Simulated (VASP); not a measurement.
# Electron bands of AlFe₃ by spin

AlFe₃, cubic, space group Fm3̄m (No. 225), a = 5.657 Å. Calculated in VASP with the PBEsol functional (7 × 7 × 7 k-points). The cell of 4 atoms carries a moment of 5.74 μB. Zero is the Fermi level, the same for both spins.

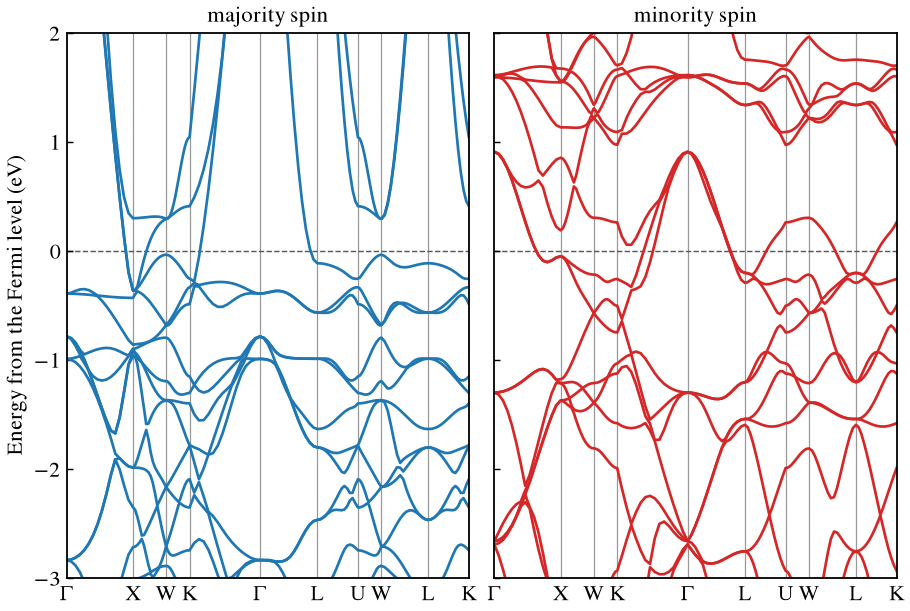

Two majority bands cross the Fermi level. Three minority bands cross the Fermi level. The bands are those of this one magnetic state; whether another order of the moments lies lower isn't tested here. The structure is taken as given: this run doesn't tell whether it is the form that the compound takes at room conditions.

Measured cost: 46 s on 8 MPI ranks of AMD EPYC 7R43 (Zen 3), shared host (VASP, SCF and bands, PBEsol, spin-polarised, AlFe3, 4 atoms, k-mesh 7×7×7, cutoff 400 eV).
